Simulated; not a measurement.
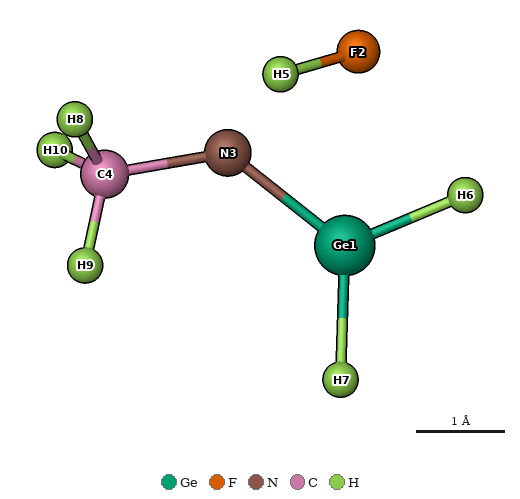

The structure as given in the input (ball-and-stick view, seen at a tilt; atoms are numbered from 1 in the order of the input). Sticks mark near contacts. Bond lengths as drawn: C–H 1.09 Å, C–N 1.44 Å, F–H 1.13 Å, Ge–H 1.49 to 1.54 Å and Ge–N 1.71 Å.

Geometry relaxation, with input and output: CH₆FGeN

System: CH₆FGeN.
Method: RKS PBE0-D4/def2-SVP.

The input holds or restrains some coordinates. Figures and captions count atoms from 1; the log counts them from 0 in places.

### Input file
```yaml
crystal:
  periodic: [false, false, false]
  atoms:
    - {symbol: Ge, position_ang: [-0.424900, -1.356100, 0.374100]}
    - {symbol: F, position_ang: [1.755300, -1.323200, -1.054100]}
    - {symbol: N, position_ang: [0.295800, 0.162400, 0.081900]}
    - {symbol: C, position_ang: [-0.264600, 1.491500, 0.001600]}
    - {symbol: H, position_ang: [1.302700, -0.388300, -0.600300]}
    - {symbol: H, position_ang: [0.452800, -2.528600, 0.652400]}
    - {symbol: H, position_ang: [-1.926100, -1.616200, 0.606700]}
    - {symbol: H, position_ang: [0.271200, 2.144600, 0.695100]}
    - {symbol: H, position_ang: [-1.329100, 1.525500, 0.249700]}
    - {symbol: H, position_ang: [-0.133200, 1.888500, -1.007100]}
basis:
  gaussian: {orbitals: def2-SVP}
hamiltonian: {xc: pbe0, dispersion: d4}
relax: {f_tol: 0.04, max_steps: 150, escape_saddle: false, constraints: [{distance: [1, 4]}, {distance: [0, 1]}, {distance: [2, 4]}]}
```

Launched with:
```bash
dft run in.yaml --threads 4 --pin off --events-out ev --progress --plain --max-ram 9574MiB
```

### The program's output
```
Functional definition: PBE0
  name "PBE0"
  cite "Adamo & Barone, J. Chem. Phys. 110, 6158 (1999) doi:10.1063/1.478522"
  cite "Perdew, Burke & Ernzerhof, Phys. Rev. Lett. 77, 3865 (1996) doi:10.1103/PhysRevLett.77.3865"
  parent pbe
  parameter a = 0.25
  parameter kappa = 0.804
  parameter beta = 0.06672455060314922
  exchange = (1 - a)*pbe_x(kappa = kappa, mu = beta*pi^2/3) + a*exact_x
  correlation = pbe_c(beta = beta)
1142 factors; integrals over basis functions are off by at most 3.3e-4 eV
mean field evaluation 1: about -61825.6519 eV, gradient 6.2e1 eV
mean field evaluation 2: about -61789.7912 eV, gradient 1.3e2 eV
mean field evaluation 4: about -61833.7683 eV, gradient 1.1e1 eV
mean field evaluation 8: about -61833.9854 eV, gradient 3.2e-1 eV
mean field evaluation 16: about -61833.9856 eV, gradient 6.0e-6 eV
mean field -61833.98561832 eV, -2272.3570588925 hartree, gradient 6.1e-6 eV, S^2 0.000000; 0 other end points of the search recorded, 0 dependent functions left out
the calculation of the forces begins
reference -61833.98564367 eV, -2272.3570598239 hartree; 30, 30 occupied and 74, 74 virtual orbitals, 1142 factors
relax step   1: F+E_penalty+E_count = -61834.12994674 eV  Δ(F+E_penalty+E_count) = +0.000e0 eV  max|allowed force component| = 8.345e-1 eV/Å  Δτ_max = 0.0000 Å  (28 SCF iters, accepted)
  distance F 1 - H 4 held at 1.133499 Å   reaction = +1.3275e0 eV/Å
  distance Ge 0 - F 1 held at 2.606551 Å   reaction = -1.2419e-1 eV/Å
  distance N 2 - H 4 held at 1.335109 Å   reaction = -1.9910e-1 eV/Å
these checks for a lower state are left out or cut short: starts, cluster_reference, orbital_swaps, neighbouring_geometries, increment
1142 factors; integrals over basis functions are off by at most 3.4e-4 eV
mean field -61834.02631959 eV, -2272.3585546365 hartree, gradient 1.8e-5 eV, S^2 0.000000; 0 other end points of the search recorded, 0 dependent functions left out
the calculation of the forces begins
reference -61834.02634483 eV, -2272.3585555639 hartree; 30, 30 occupied and 74, 74 virtual orbitals, 1142 factors
relax step   2: F+E_penalty+E_count = -61834.17073014 eV  Δ(F+E_penalty+E_count) = -4.078e-2 eV  max|allowed force component| = 4.353e-1 eV/Å  Δτ_max = 0.0822 Å  (30 SCF iters, accepted)
  distance F 1 - H 4 held at 1.133499 Å   reaction = +1.2955e0 eV/Å
  distance Ge 0 - F 1 held at 2.606551 Å   reaction = -6.6691e-2 eV/Å
  distance N 2 - H 4 held at 1.335109 Å   reaction = -1.1952e-1 eV/Å
these checks for a lower state are left out or cut short: starts, cluster_reference, orbital_swaps, neighbouring_geometries, increment
1142 factors; integrals over basis functions are off by at most 3.5e-4 eV
mean field -61834.03718886 eV, -2272.3589540747 hartree, gradient 2.3e-5 eV, S^2 0.000000; 0 other end points of the search recorded, 0 dependent functions left out
the calculation of the forces begins
reference -61834.03721396 eV, -2272.3589549972 hartree; 30, 30 occupied and 74, 74 virtual orbitals, 1142 factors
relax step   3: F+E_penalty+E_count = -61834.18181136 eV  Δ(F+E_penalty+E_count) = -1.108e-2 eV  max|allowed force component| = 1.235e-1 eV/Å  Δτ_max = 0.0634 Å  (30 SCF iters, accepted)
  distance F 1 - H 4 held at 1.133499 Å   reaction = +1.3221e0 eV/Å
  distance Ge 0 - F 1 held at 2.606551 Å   reaction = -3.5991e-2 eV/Å
  distance N 2 - H 4 held at 1.335109 Å   reaction = -1.1702e-2 eV/Å
these checks for a lower state are left out or cut short: starts, cluster_reference, orbital_swaps, neighbouring_geometries, increment
1142 factors; integrals over basis functions are off by at most 3.5e-4 eV
mean field evaluation 32: about -61834.0164 eV, gradient 1.6e0 eV
mean field -61834.04080354 eV, -2272.3590869120 hartree, gradient 2.3e-5 eV, S^2 0.000000; 0 other end points of the search recorded, 0 dependent functions left out
the calculation of the forces begins
reference -61834.04082860 eV, -2272.3590878329 hartree; 30, 30 occupied and 74, 74 virtual orbitals, 1142 factors
relax step   4: F+E_penalty+E_count = -61834.18564642 eV  Δ(F+E_penalty+E_count) = -3.835e-3 eV  max|allowed force component| = 6.920e-2 eV/Å  Δτ_max = 0.0437 Å  (30 SCF iters, accepted)
  distance F 1 - H 4 held at 1.133499 Å   reaction = +1.3528e0 eV/Å
  distance Ge 0 - F 1 held at 2.606551 Å   reaction = -3.4018e-2 eV/Å
  distance N 2 - H 4 held at 1.335109 Å   reaction = +2.8025e-2 eV/Å
these checks for a lower state are left out or cut short: starts, cluster_reference, orbital_swaps, neighbouring_geometries, increment
1142 factors; integrals over basis functions are off by at most 3.4e-4 eV
mean field -61834.04284663 eV, -2272.3591619942 hartree, gradient 2.4e-5 eV, S^2 0.000000; 0 other end points of the search recorded, 0 dependent functions left out
the calculation of the forces begins
reference -61834.04287171 eV, -2272.3591629159 hartree; 30, 30 occupied and 74, 74 virtual orbitals, 1142 factors
relax step   5: F+E_penalty+E_count = -61834.18774050 eV  Δ(F+E_penalty+E_count) = -2.094e-3 eV  max|allowed force component| = 4.482e-2 eV/Å  Δτ_max = 0.0409 Å  (31 SCF iters, accepted)
  distance F 1 - H 4 held at 1.133499 Å   reaction = +1.3415e0 eV/Å
  distance Ge 0 - F 1 held at 2.606551 Å   reaction = -1.5169e-2 eV/Å
  distance N 2 - H 4 held at 1.335109 Å   reaction = -9.9286e-2 eV/Å
these checks for a lower state are left out or cut short: starts, cluster_reference, orbital_swaps, neighbouring_geometries, increment
1142 factors; integrals over basis functions are off by at most 3.5e-4 eV
mean field -61834.04303864 eV, -2272.3591690504 hartree, gradient 2.3e-5 eV, S^2 0.000000; 0 other end points of the search recorded, 0 dependent functions left out
the calculation of the forces begins
reference -61834.04306372 eV, -2272.3591699720 hartree; 30, 30 occupied and 74, 74 virtual orbitals, 1142 factors
relax step   6: F+E_penalty+E_count = -61834.18807261 eV  Δ(F+E_penalty+E_count) = -3.321e-4 eV  max|allowed force component| = 4.819e-2 eV/Å  Δτ_max = 0.0276 Å  (31 SCF iters, accepted)
  distance F 1 - H 4 held at 1.133499 Å   reaction = +1.3629e0 eV/Å
  distance Ge 0 - F 1 held at 2.606551 Å   reaction = -4.0760e-2 eV/Å
  distance N 2 - H 4 held at 1.335109 Å   reaction = -3.4206e-2 eV/Å
these checks for a lower state are left out or cut short: starts, cluster_reference, orbital_swaps, neighbouring_geometries, increment
1142 factors; integrals over basis functions are off by at most 3.4e-4 eV
mean field -61834.04385564 eV, -2272.3591990745 hartree, gradient 2.4e-5 eV, S^2 0.000000; 0 other end points of the search recorded, 0 dependent functions left out
the calculation of the forces begins
reference -61834.04388076 eV, -2272.3591999978 hartree; 30, 30 occupied and 74, 74 virtual orbitals, 1142 factors
relax step   7: F+E_penalty+E_count = -61834.18877138 eV  Δ(F+E_penalty+E_count) = -6.988e-4 eV  max|allowed force component| = 4.025e-2 eV/Å  Δτ_max = 0.0296 Å  (30 SCF iters, accepted)
  distance F 1 - H 4 held at 1.133499 Å   reaction = +1.3912e0 eV/Å
  distance Ge 0 - F 1 held at 2.606551 Å   reaction = -5.6850e-2 eV/Å
  distance N 2 - H 4 held at 1.335109 Å   reaction = -1.4766e-2 eV/Å
these checks for a lower state are left out or cut short: starts, cluster_reference, orbital_swaps, neighbouring_geometries, increment
1142 factors; integrals over basis functions are off by at most 3.4e-4 eV
mean field evaluation 64: about -61834.0439 eV, gradient 2.4e-5 eV
mean field -61834.04392755 eV, -2272.3592017170 hartree, gradient 2.4e-5 eV, S^2 0.000000; 0 other end points of the search recorded, 0 dependent functions left out
the calculation of the forces begins
reference -61834.04395270 eV, -2272.3592026414 hartree; 30, 30 occupied and 74, 74 virtual orbitals, 1142 factors
relax step   8: F+E_penalty+E_count = -61834.18884560 eV  Δ(F+E_penalty+E_count) = -7.422e-5 eV  max|allowed force component| = 2.491e-2 eV/Å  Δτ_max = 0.0172 Å  (25 SCF iters, accepted)
  distance F 1 - H 4 held at 1.133499 Å   reaction = +1.3912e0 eV/Å
  distance Ge 0 - F 1 held at 2.606551 Å   reaction = -7.0136e-2 eV/Å
  distance N 2 - H 4 held at 1.335109 Å   reaction = -1.7060e-2 eV/Å
```

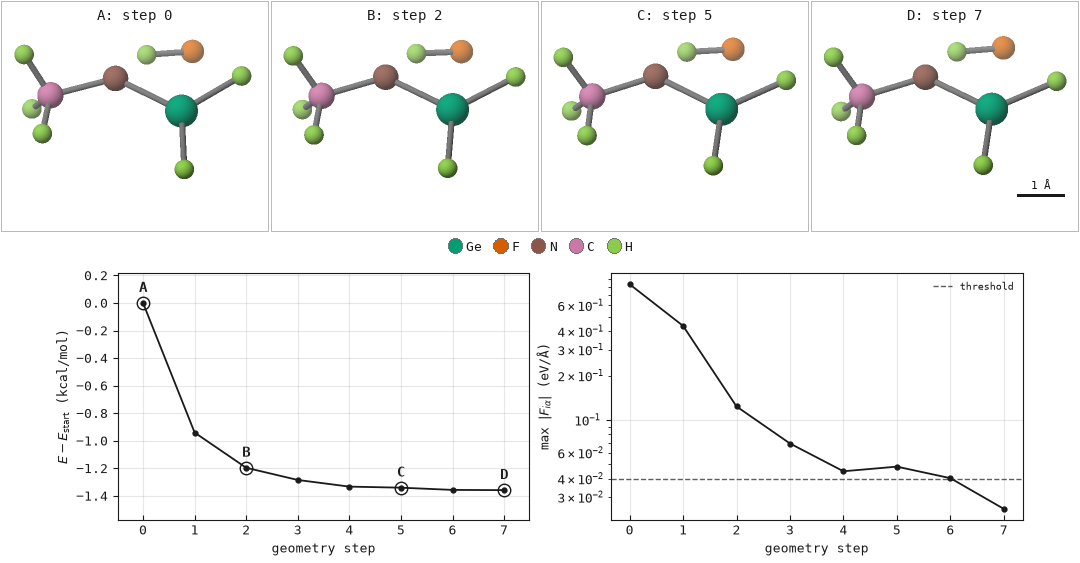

Frames of the restrained relaxation (ball-and-stick view, seen at a tilt) above the curves, on which the letters mark them (the first geometry is step 0 here and step 1 in the log).

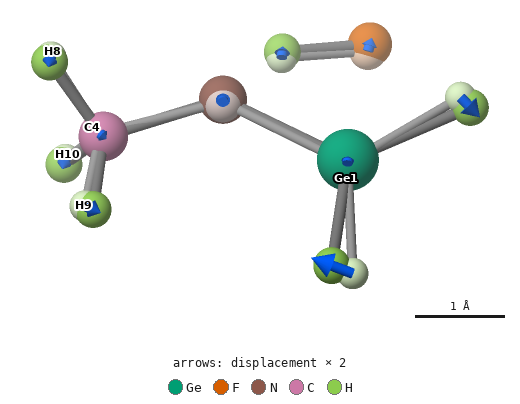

Start (faint) and end (solid) with the displacements as blue arrows, magnified 2 times (ball-and-stick view, seen at a tilt). The two geometries are laid on each other by the best rigid fit. The energy falls by 1.36 kcal/mol in 7 geometry steps. Largest force component: 0.83 eV/Å at the start, 0.025 eV/Å at the end. The atom that moves furthest after the best rigid fit is H7 (0.26 Å). By element the largest moves are H 0.26 Å, F 0.08 Å, N 0.07 Å, Ge 0.05 Å, C 0.05 Å. Among the contacts that change: Ge1–H6 1.491 → 1.515 Å, C4–H10 1.092 → 1.104 Å, Ge1–N3 1.706 → 1.718 Å, C4–H9 1.094 → 1.105 Å. Among the angles that change: N3–Ge1–H7 126.0° → 117.3°, N3–Ge1–H6 118.9° → 125.6°, Ge1–N3–C4 131.6° → 127.6°. (Atoms are counted from 1 in the order of the input.)

```
1142 factors; integrals over basis functions are off by at most 3.4e-4 eV
mean field -61834.04392755 eV, -2272.3592017170 hartree, gradient 2.4e-5 eV, S^2 0.000000; 1 other end points of the search recorded, 0 dependent functions left out
the calculation of the forces begins
reference -61834.04395270 eV, -2272.3592026414 hartree; 30, 30 occupied and 74, 74 virtual orbitals, 1142 factors
Total energy: -61834.18887075 eV, -2272.3645282817 hartree
Atom 0 at    -0.374779    -1.354361     0.366730 Å, force    -0.063547     0.024391     0.032361 eV/Å
Atom 1 at     1.828911    -1.335157    -1.025208 Å, force    -0.494943     1.164449     0.480187 eV/Å
Atom 2 at     0.347074     0.169466     0.039242 Å, force    -0.009170     0.012158     0.002905 eV/Å
Atom 3 at    -0.293902     1.451817     0.000480 Å, force     0.005863    -0.002762     0.010864 eV/Å
Atom 4 at     1.377032    -0.384369    -0.604938 Å, force     0.571045    -1.173812    -0.526304 eV/Å
Atom 5 at     0.372423    -2.651304     0.597786 Å, force     0.002485    -0.009086     0.004246 eV/Å
Atom 6 at    -1.890489    -1.370048     0.669337 Å, force    -0.005592    -0.010895     0.001837 eV/Å
Atom 7 at     0.201357     2.148910     0.699839 Å, force     0.000696    -0.005194    -0.003334 eV/Å
Atom 8 at    -1.367340     1.429030     0.262325 Å, force    -0.005958    -0.001323     0.001111 eV/Å
Atom 9 at    -0.200387     1.896116    -1.005594 Å, force    -0.000879     0.002074    -0.003874 eV/Å
Dipole moment:    -0.792645     0.108440     0.420616 e Å
```

### Trajectory as extended XYZ (Å, eV, eV/Å), 8 frames, from step=1 to step=8
```
10
Properties=species:S:1:pos:R:3:forces:R:3 step=1 energy=-61834.12995
Ge   -0.4249   -1.3561    0.3741   -0.1439  -0.1860   0.0263
F     1.7553   -1.3232   -1.0541   -0.4789   1.1633   0.4081
N     0.2958    0.1624    0.0819   -0.1050   0.6734  -0.1035
C    -0.2646    1.4915    0.0016    0.1110  -0.8345   0.1116
H     1.3027   -0.3883   -0.6003    0.6310  -1.2144  -0.4702
H     0.4528   -2.5286    0.6524    0.2323  -0.4582   0.1159
H    -1.9261   -1.6162    0.6067   -0.1014   0.2408  -0.0152
H     0.2712    2.1446    0.6951    0.1286   0.2979   0.1699
H    -1.3291    1.5255    0.2497   -0.3312   0.1154   0.0754
H    -0.1332    1.8885   -1.0071    0.0575   0.2023  -0.3183
10
Properties=species:S:1:pos:R:3:forces:R:3 step=2 energy=-61834.17073
Ge   -0.4015   -1.3731    0.3772   -0.1147  -0.0929   0.0332
F     1.7470   -1.3037   -1.0971   -0.4376   1.0496   0.6337
N     0.3045    0.1596    0.0894   -0.0102   0.3504   0.0226
C    -0.2740    1.4770    0.0032    0.1201  -0.4353   0.0601
H     1.3229   -0.3908   -0.5759    0.5019  -1.0333  -0.7295
H     0.4566   -2.5834    0.6721   -0.0215  -0.0890   0.0180
H    -1.9247   -1.5343    0.6008    0.0527   0.0706  -0.0116
H     0.2497    2.1516    0.6978    0.0156   0.1047   0.0473
H    -1.3480    1.5143    0.2418   -0.1109   0.0106   0.0225
H    -0.1325    1.8829   -1.0093    0.0046   0.0645  -0.0963
10
Properties=species:S:1:pos:R:3:forces:R:3 step=3 energy=-61834.18181
Ge   -0.3875   -1.3741    0.3752   -0.0376  -0.0475   0.0491
F     1.7672   -1.3019   -1.0897   -0.4992   1.0550   0.5687
N     0.3217    0.1619    0.0909    0.0541   0.1282  -0.0340
C    -0.2781    1.4638    0.0069    0.0071  -0.1039   0.0188
H     1.3297   -0.3796   -0.5970    0.5469  -1.0722  -0.5815
H     0.4320   -2.6200    0.6734   -0.0805   0.0583  -0.0260
H    -1.9156   -1.4716    0.6035    0.0510   0.0004  -0.0015
H     0.2337    2.1587    0.6977   -0.0344  -0.0131  -0.0191
H    -1.3563    1.4865    0.2487    0.0127  -0.0053  -0.0036
H    -0.1470    1.8764   -1.0095   -0.0200   0.0000   0.0289
10
Properties=species:S:1:pos:R:3:forces:R:3 step=4 energy=-61834.18565
Ge   -0.3786   -1.3651    0.3804   -0.0300  -0.0318   0.0094
F     1.7794   -1.3059   -1.0804   -0.4824   1.0780   0.5582
N     0.3396    0.1673    0.0898    0.0570  -0.0145  -0.0354
C    -0.2810    1.4556    0.0060   -0.0530   0.0636   0.0352
H     1.3469   -0.3759   -0.5978    0.5334  -1.1096  -0.5726
H     0.4038   -2.6404    0.6478   -0.0402   0.0692  -0.0056
H    -1.9050   -1.4326    0.6201    0.0210   0.0019   0.0062
H     0.2158    2.1636    0.6954   -0.0285  -0.0285  -0.0235
H    -1.3602    1.4602    0.2490    0.0341  -0.0081  -0.0085
H    -0.1609    1.8731   -1.0104   -0.0115  -0.0202   0.0365
10
Properties=species:S:1:pos:R:3:forces:R:3 step=5 energy=-61834.18774
Ge   -0.3730   -1.3540    0.3741   -0.0330  -0.0220   0.0131
F     1.8027   -1.3310   -1.0612   -0.5177   1.1406   0.5465
N     0.3559    0.1703    0.0644   -0.0898   0.0747   0.0423
C    -0.2886    1.4530    0.0084    0.0365  -0.0035  -0.0348
H     1.3654   -0.3892   -0.6067    0.5874  -1.1211  -0.5828
H     0.3861   -2.6399    0.6335   -0.0018  -0.0005   0.0027
H    -1.8959   -1.3941    0.6307   -0.0089   0.0049   0.0109
H     0.1997    2.1630    0.7003    0.0069  -0.0406  -0.0008
H    -1.3655    1.4388    0.2595    0.0230  -0.0448   0.0064
H    -0.1868    1.8832   -1.0031   -0.0026   0.0123  -0.0036
10
Properties=species:S:1:pos:R:3:forces:R:3 step=6 energy=-61834.18807
Ge   -0.3753   -1.3533    0.3621   -0.0091   0.0088   0.0704
F     1.8101   -1.3282   -1.0583   -0.4916   1.1310   0.5234
N     0.3588    0.1703    0.0576   -0.0430   0.0043   0.0006
C    -0.2890    1.4487    0.0048   -0.0162   0.0209  -0.0032
H     1.3744   -0.3828   -0.6096    0.5474  -1.1543  -0.5562
H     0.3749   -2.6415    0.6342    0.0054  -0.0093  -0.0194
H    -1.8937   -1.3750    0.6504   -0.0070  -0.0014  -0.0180
H     0.1927    2.1523    0.7071    0.0034  -0.0073  -0.0023
H    -1.3658    1.4200    0.2541    0.0099   0.0055  -0.0005
H    -0.1871    1.8895   -1.0023    0.0008   0.0016   0.0052
10
Properties=species:S:1:pos:R:3:forces:R:3 step=7 energy=-61834.18877
Ge   -0.3741   -1.3520    0.3689   -0.0465  -0.0342   0.0273
F     1.8232   -1.3364   -1.0331   -0.4991   1.1630   0.4885
N     0.3484    0.1707    0.0380   -0.0103  -0.0156   0.0101
C    -0.2923    1.4519    0.0007   -0.0238   0.0403   0.0103
H     1.3749   -0.3852   -0.6100    0.5693  -1.1745  -0.5307
H     0.3756   -2.6472    0.6142   -0.0088   0.0208  -0.0048
H    -1.8928   -1.3779    0.6594    0.0075   0.0055   0.0029
H     0.2011    2.1455    0.7046   -0.0006   0.0079  -0.0055
H    -1.3668    1.4289    0.2607    0.0084  -0.0025  -0.0048
H    -0.1974    1.9017   -1.0033    0.0039  -0.0106   0.0066
10
Properties=species:S:1:pos:R:3:forces:R:3 step=8 energy=-61834.18885
Ge   -0.3748   -1.3544    0.3667   -0.0635   0.0244   0.0324
F     1.8289   -1.3352   -1.0252   -0.4949   1.1644   0.4802
N     0.3471    0.1695    0.0392   -0.0092   0.0122   0.0029
C    -0.2939    1.4518    0.0005    0.0059  -0.0028   0.0109
H     1.3770   -0.3844   -0.6049    0.5710  -1.1738  -0.5263
H     0.3724   -2.6513    0.5978    0.0025  -0.0091   0.0042
H    -1.8905   -1.3700    0.6693   -0.0056  -0.0109   0.0018
H     0.2014    2.1489    0.6998    0.0007  -0.0052  -0.0033
H    -1.3673    1.4290    0.2623   -0.0060  -0.0013   0.0011
H    -0.2004    1.8961   -1.0056   -0.0009   0.0021  -0.0039
```

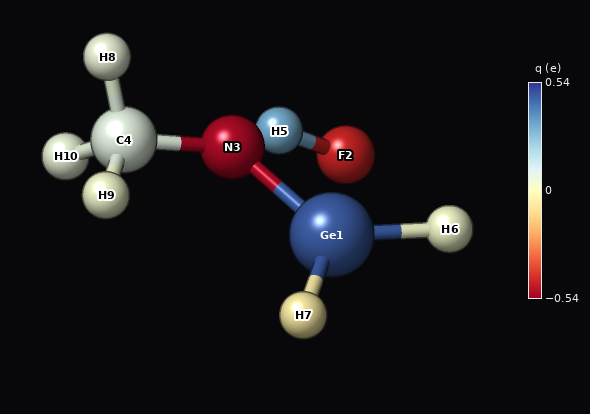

Mulliken charges, as the colour of each atom (ball-and-stick view, seen at a tilt; atoms are numbered from 1 in the order of the input). By element: Ge +0.46, F −0.45, N −0.51, C +0.07 and H −0.05 to +0.31 e.

### Results in brief

- outcome: converged under the restraints of the input
- total energy: −61834.1889 eV
- mean-field energy: −61834.0440 eV
- dispersion energy: −0.1449 eV
- SCF solution under orbital rotations: stable
- largest force (length of the vector) at the end, held atoms and coordinates included: 1.407 eV/Å
- dipole moment: 4.34 D
- hardware: 4 threads of Arm Neoverse V1, 23 GiB of memory available, shared host
- wall time: 16 s (CPU time 53 s)
- peak memory: 0.24 GiB
